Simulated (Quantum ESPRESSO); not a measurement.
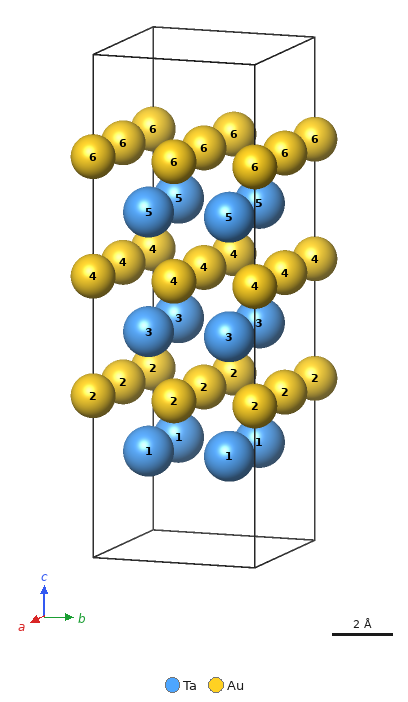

Fig. 1: The input geometry (spheres-only view of the 2 × 2 repeat of the cell, with the vacuum cut short, seen slightly off an axis; atoms are numbered from 1 in the order of the input). An atom can appear more than once, as a periodic image.

**TaAu: projected density-of-states run (part 1 of 3)**

System: TaAu (slab, 6 atoms in the cell).
Method: Kohn-Sham DFT of a periodic cell, RPBE, GBRV 1.5 PBE, no spin polarisation (Quantum ESPRESSO 7.5).

The structure derives from a Materials Project entry.

**Output**
```
This program is part of the open-source Quantum ESPRESSO suite
     for quantum simulation of materials; please cite
         "P. Giannozzi et al., J. Phys.:Condens. Matter 21 395502 (2009);
         "P. Giannozzi et al., J. Phys.:Condens. Matter 29 465901 (2017);
         "P. Giannozzi et al., J. Chem. Phys. 152 154105 (2020);
          URL
     in publications or presentations arising from this work. More details at

     Presently no symmetry can be used with electric field

     IMPORTANT: XC functional enforced from input :
     Exchange-correlation= RPBE
                           (   1   4  44   4   0   0   0)
     Any further DFT definition will be discarded
     Please, verify this is what you really want

     K-points division:     npool     =       2
     Subspace diagonalization in iterative solution of the eigenvalue problem:
     a serial algorithm will be used

     G-vector sticks info
     --------------------
     sticks:   dense  smooth     PW     G-vecs:    dense   smooth      PW
     Sum         593     489    145                96385    69271   11567

     Using Slab Decomposition

     bravais-lattice index     =            0
     lattice parameter (alat)  =       8.0000  a.u.
     unit-cell volume          =    1446.3482 (a.u.)^3
     number of atoms/cell      =            6
     number of atomic types    =            2
     number of electrons       =        72.00
     number of Kohn-Sham states=           48
     kinetic-energy cutoff     =      50.0000  Ry
     charge density cutoff     =     250.0000  Ry
     scf convergence threshold =      6.0E-09
     mixing beta               =       0.3000
     number of iterations used =            8  local-TF  mixing
     Exchange-correlation= RPBE
                           (   1   4  44   4   0   0   0)

     celldm(1)=   8.000000  celldm(2)=   0.000000  celldm(3)=   0.000000
     celldm(4)=   0.000000  celldm(5)=   0.000000  celldm(6)=   0.000000

     crystal axes: (cart. coord. in units of alat)
               a(1) = (   0.688248   0.000000   0.000000 )
               a(2) = (   0.000000   0.688248   0.000000 )
               a(3) = (   0.000000   0.000000   5.963655 )

     reciprocal axes: (cart. coord. in units 2 pi/alat)
               b(1) = (  1.452964  0.000000  0.000000 )
               b(2) = (  0.000000  1.452964  0.000000 )
               b(3) = (  0.000000  0.000000  0.167682 )

     PseudoPot. # 1 for Ta read from file:
     ta_pbe_v1.uspp.F.UPF
     Pseudo is Ultrasoft + core correction, Zval = 13.0
     Generated by new atomic code, or converted to UPF format
     Using radial grid of  921 points,  7 beta functions with:
                l(1) =   0
                l(2) =   0
                l(3) =   1
                l(4) =   1
                l(5) =   2
                l(6) =   2
                l(7) =   3
     Q(r) pseudized with  6 coefficients,  rinner =    1.300   1.300   1.300
                                                       1.300   1.300   1.300
                                                       1.300

     PseudoPot. # 2 for Au read from file:
     au_pbe_v1.uspp.F.UPF
     Pseudo is Ultrasoft + core correction, Zval = 11.0
     Generated by new atomic code, or converted to UPF format
     Using radial grid of  985 points,  7 beta functions with:
                l(1) =   0
                l(2) =   0
                l(3) =   1
                l(4) =   1
                l(5) =   2
                l(6) =   2
                l(7) =   3
     Q(r) pseudized with  6 coefficients,  rinner =    1.900   1.900   1.900
                                                       1.900   1.900   1.900
                                                       1.900

     atomic species   valence    mass     pseudopotential
     Ta               13.00   180.94790     Ta( 1.00)
     Au               11.00   196.96660     Au( 1.00)

     No symmetry found

   Cartesian axes

     site n.     atom                  positions (alat units)
         1        Ta     tau(   1) = (   0.3441242   0.3441242   1.7716182  )
         2        Au     tau(   2) = (   0.0000000   0.0000000   2.2557019  )
         3        Ta     tau(   3) = (   0.3441242   0.3441242   2.7397855  )
         4        Au     tau(   4) = (   0.0000000   0.0000000   3.2238692  )
         5        Ta     tau(   5) = (   0.3441242   0.3441242   3.7079528  )
         6        Au     tau(   6) = (   0.0000000   0.0000000   4.1920364  )

     number of k points=    41  Methfessel-Paxton smearing, width (Ry)=  0.0147
                       cart. coord. in units 2pi/alat
        k(    1) = (   0.0000000   0.0000000   0.0000000), wk =   0.0246914
        k(    2) = (   0.0000000   0.1614404   0.0000000), wk =   0.0493827
        k(    3) = (   0.0000000   0.3228808   0.0000000), wk =   0.0493827
        k(    4) = (   0.0000000   0.4843213   0.0000000), wk =   0.0493827
        k(    5) = (   0.0000000   0.6457617   0.0000000), wk =   0.0493827
        k(    6) = (   0.1614404   0.0000000   0.0000000), wk =   0.0493827
        k(    7) = (   0.1614404   0.1614404   0.0000000), wk =   0.0493827
        k(    8) = (   0.1614404   0.3228808   0.0000000), wk =   0.0493827
        k(    9) = (   0.1614404   0.4843213   0.0000000), wk =   0.0493827
        k(   10) = (   0.1614404   0.6457617   0.0000000), wk =   0.0493827
        k(   11) = (   0.1614404  -0.6457617   0.0000000), wk =   0.0493827
        k(   12) = (   0.1614404  -0.4843213   0.0000000), wk =   0.0493827
        k(   13) = (   0.1614404  -0.3228808   0.0000000), wk =   0.0493827
        k(   14) = (   0.1614404  -0.1614404   0.0000000), wk =   0.0493827
        k(   15) = (   0.3228808   0.0000000   0.0000000), wk =   0.0493827
        k(   16) = (   0.3228808   0.1614404   0.0000000), wk =   0.0493827
        k(   17) = (   0.3228808   0.3228808   0.0000000), wk =   0.0493827
        k(   18) = (   0.3228808   0.4843213   0.0000000), wk =   0.0493827
        k(   19) = (   0.3228808   0.6457617   0.0000000), wk =   0.0493827
        k(   20) = (   0.3228808  -0.6457617   0.0000000), wk =   0.0493827
        k(   21) = (   0.3228808  -0.4843213   0.0000000), wk =   0.0493827
        k(   22) = (   0.3228808  -0.3228808   0.0000000), wk =   0.0493827
        k(   23) = (   0.3228808  -0.1614404   0.0000000), wk =   0.0493827
        k(   24) = (   0.4843213   0.0000000   0.0000000), wk =   0.0493827
        k(   25) = (   0.4843213   0.1614404   0.0000000), wk =   0.0493827
        k(   26) = (   0.4843213   0.3228808   0.0000000), wk =   0.0493827
        k(   27) = (   0.4843213   0.4843213   0.0000000), wk =   0.0493827
        k(   28) = (   0.4843213   0.6457617   0.0000000), wk =   0.0493827
        k(   29) = (   0.4843213  -0.6457617   0.0000000), wk =   0.0493827
        k(   30) = (   0.4843213  -0.4843213   0.0000000), wk =   0.0493827
        k(   31) = (   0.4843213  -0.3228808   0.0000000), wk =   0.0493827
        k(   32) = (   0.4843213  -0.1614404   0.0000000), wk =   0.0493827
        k(   33) = (   0.6457617   0.0000000   0.0000000), wk =   0.0493827
        k(   34) = (   0.6457617   0.1614404   0.0000000), wk =   0.0493827
        k(   35) = (   0.6457617   0.3228808   0.0000000), wk =   0.0493827
        k(   36) = (   0.6457617   0.4843213   0.0000000), wk =   0.0493827
        k(   37) = (   0.6457617   0.6457617   0.0000000), wk =   0.0493827
        k(   38) = (   0.6457617  -0.6457617   0.0000000), wk =   0.0493827
        k(   39) = (   0.6457617  -0.4843213   0.0000000), wk =   0.0493827
        k(   40) = (   0.6457617  -0.3228808   0.0000000), wk =   0.0493827
        k(   41) = (   0.6457617  -0.1614404   0.0000000), wk =   0.0493827

     Dense  grid:    96385 G-vectors     FFT dimensions: (  27,  27, 243)

     Smooth grid:    69271 G-vectors     FFT dimensions: (  25,  25, 216)
     Real space treatment of Q(r)

     Check: negative core charge=   -0.000002

     Initializing real-space augmentation for DENSE grid
     Message from routine real_space_q:
     integrated real space q too different from target q
     Largest difference:   0.000017 for atom type # 1

     Initial potential from superposition of free atoms

     starting charge      71.9963, renormalised to      72.0000

     negative rho (up, down):  2.875E-01 0.000E+00

     Adding external electric field

     Computed dipole along edir(3) :
        Dipole               -0.0052 Ry au,         -0.0131 Debye
        Dipole field         -0.0000 Ry au,

        Potential amp.        0.0041 Ry
        Total length         45.8200 bohr

     Starting wfcs are   66 randomized atomic wfcs

     Self-consistent Calculation

     iteration #  1     ecut=    50.00 Ry     beta= 0.30
     Davidson diagonalization with overlap
     ethr =  1.00E-02,  avg # of iterations =  2.0

     negative rho (up, down):  2.926E-01 0.000E+00

     Adding external electric field

     Computed dipole along edir(3) :
        Dipole                0.0044 Ry au,          0.0111 Debye
        Dipole field          0.0000 Ry au,

        Potential amp.       -0.0035 Ry
        Total length         45.8200 bohr

     total energy              =    -770.84239103 Ry
     estimated scf accuracy    <       3.73967201 Ry

     iteration #  2     ecut=    50.00 Ry     beta= 0.30
     Davidson diagonalization with overlap
     ethr =  5.19E-03,  avg # of iterations =  1.0

     negative rho (up, down):  2.971E-01 0.000E+00

     Adding external electric field

     Computed dipole along edir(3) :
        Dipole                0.0056 Ry au,          0.0142 Debye
        Dipole field          0.0000 Ry au,

        Potential amp.       -0.0044 Ry
        Total length         45.8200 bohr

     total energy              =    -770.79371744 Ry
     estimated scf accuracy    <       0.95214123 Ry

     iteration #  3     ecut=    50.00 Ry     beta= 0.30
     Davidson diagonalization with overlap
     ethr =  1.32E-03,  avg # of iterations =  1.1

     negative rho (up, down):  2.999E-01 0.000E+00

     Adding external electric field

     Computed dipole along edir(3) :
        Dipole                0.0046 Ry au,          0.0117 Debye
        Dipole field          0.0000 Ry au,

        Potential amp.       -0.0037 Ry
        Total length         45.8200 bohr

     total energy              =    -770.80919653 Ry
     estimated scf accuracy    <       0.14653710 Ry

     iteration #  4     ecut=    50.00 Ry     beta= 0.30
     Davidson diagonalization with overlap
     ethr =  2.04E-04,  avg # of iterations =  4.3

     negative rho (up, down):  3.002E-01 0.000E+00

     Adding external electric field

     Computed dipole along edir(3) :
        Dipole                0.0061 Ry au,          0.0155 Debye
        Dipole field          0.0001 Ry au,

        Potential amp.       -0.0048 Ry
        Total length         45.8200 bohr

     total energy              =    -770.82132471 Ry
     estimated scf accuracy    <       0.02216628 Ry

     iteration #  5     ecut=    50.00 Ry     beta= 0.30
     Davidson diagonalization with overlap
     ethr =  3.08E-05,  avg # of iterations =  4.9

     negative rho (up, down):  3.014E-01 0.000E+00

     Adding external electric field

     Computed dipole along edir(3) :
        Dipole                0.0136 Ry au,          0.0346 Debye
        Dipole field          0.0001 Ry au,

        Potential amp.       -0.0108 Ry
        Total length         45.8200 bohr

     total energy              =    -770.81834831 Ry
     estimated scf accuracy    <       0.01368103 Ry

     iteration #  6     ecut=    50.00 Ry     beta= 0.30
     Davidson diagonalization with overlap
     ethr =  1.90E-05,  avg # of iterations =  2.2

     negative rho (up, down):  3.021E-01 0.000E+00

     Adding external electric field

     Computed dipole along edir(3) :
        Dipole                0.0166 Ry au,          0.0422 Debye
        Dipole field          0.0001 Ry au,

        Potential amp.       -0.0132 Ry
        Total length         45.8200 bohr

     total energy              =    -770.81947188 Ry
     estimated scf accuracy    <       0.00351426 Ry

     iteration #  7     ecut=    50.00 Ry     beta= 0.30
     Davidson diagonalization with overlap
     ethr =  4.88E-06,  avg # of iterations =  4.4

     negative rho (up, down):  3.030E-01 0.000E+00

     Adding external electric field

     Computed dipole along edir(3) :
        Dipole                0.0248 Ry au,          0.0630 Debye
        Dipole field          0.0002 Ry au,

        Potential amp.       -0.0197 Ry
        Total length         45.8200 bohr

     total energy              =    -770.81947110 Ry
     estimated scf accuracy    <       0.00185521 Ry

     iteration #  8     ecut=    50.00 Ry     beta= 0.30
     Davidson diagonalization with overlap
     ethr =  2.58E-06,  avg # of iterations =  3.1

     negative rho (up, down):  3.037E-01 0.000E+00

     Adding external electric field

     Computed dipole along edir(3) :
        Dipole                0.0359 Ry au,          0.0912 Debye
        Dipole field          0.0003 Ry au,

        Potential amp.       -0.0286 Ry
        Total length         45.8200 bohr

     total energy              =    -770.81939302 Ry
     estimated scf accuracy    <       0.00168762 Ry

     iteration #  9     ecut=    50.00 Ry     beta= 0.30
     Davidson diagonalization with overlap
     ethr =  2.34E-06,  avg # of iterations =  3.0

     negative rho (up, down):  3.037E-01 0.000E+00

     Adding external electric field

     Computed dipole along edir(3) :
        Dipole                0.0427 Ry au,          0.1085 Debye
        Dipole field          0.0004 Ry au,

        Potential amp.       -0.0340 Ry
        Total length         45.8200 bohr

     total energy              =    -770.81940650 Ry
     estimated scf accuracy    <       0.00161935 Ry

     iteration # 10     ecut=    50.00 Ry     beta= 0.30
     Davidson diagonalization with overlap
     ethr =  2.25E-06,  avg # of iterations =  1.2

     negative rho (up, down):  3.033E-01 0.000E+00

     Adding external electric field

     Computed dipole along edir(3) :
        Dipole                0.0532 Ry au,          0.1353 Debye
        Dipole field          0.0005 Ry au,

        Potential amp.       -0.0424 Ry
        Total length         45.8200 bohr

     total energy              =    -770.81941364 Ry
     estimated scf accuracy    <       0.00051943 Ry

     iteration # 11     ecut=    50.00 Ry     beta= 0.30
     Davidson diagonalization with overlap
     ethr =  7.21E-07,  avg # of iterations =  2.7

     negative rho (up, down):  3.033E-01 0.000E+00

     Adding external electric field

     Computed dipole along edir(3) :
        Dipole                0.0528 Ry au,          0.1343 Debye
        Dipole field          0.0005 Ry au,

        Potential amp.       -0.0421 Ry
        Total length         45.8200 bohr

     total energy              =    -770.81944542 Ry
     estimated scf accuracy    <       0.00007661 Ry

     iteration # 12     ecut=    50.00 Ry     beta= 0.30
     Davidson diagonalization with overlap
     ethr =  1.06E-07,  avg # of iterations =  1.4

     negative rho (up, down):  3.034E-01 0.000E+00

     Adding external electric field

     Computed dipole along edir(3) :
        Dipole                0.0507 Ry au,          0.1289 Debye
        Dipole field          0.0004 Ry au,

        Potential amp.       -0.0404 Ry
        Total length         45.8200 bohr

     total energy              =    -770.81945972 Ry
     estimated scf accuracy    <       0.00019375 Ry

     iteration # 13     ecut=    50.00 Ry     beta= 0.30
     Davidson diagonalization with overlap
     ethr =  1.06E-07,  avg # of iterations =  1.4

     negative rho (up, down):  3.033E-01 0.000E+00

     Adding external electric field

     Computed dipole along edir(3) :
        Dipole                0.0495 Ry au,          0.1259 Debye
        Dipole field          0.0004 Ry au,

        Potential amp.       -0.0394 Ry
        Total length         45.8200 bohr

     total energy              =    -770.81947072 Ry
     estimated scf accuracy    <       0.00017200 Ry

     iteration # 14     ecut=    50.00 Ry     beta= 0.30
     Davidson diagonalization with overlap
     ethr =  1.06E-07,  avg # of iterations =  1.6

     negative rho (up, down):  3.034E-01 0.000E+00

     Adding external electric field

     Computed dipole along edir(3) :
        Dipole                0.0466 Ry au,          0.1184 Debye
        Dipole field          0.0004 Ry au,
```

Time and hardware: the Quantum ESPRESSO run behind this (6 atoms in its input) took 27 min on 2 MPI ranks of Arm Neoverse V1. The host was shared with other jobs, which can slow a run.
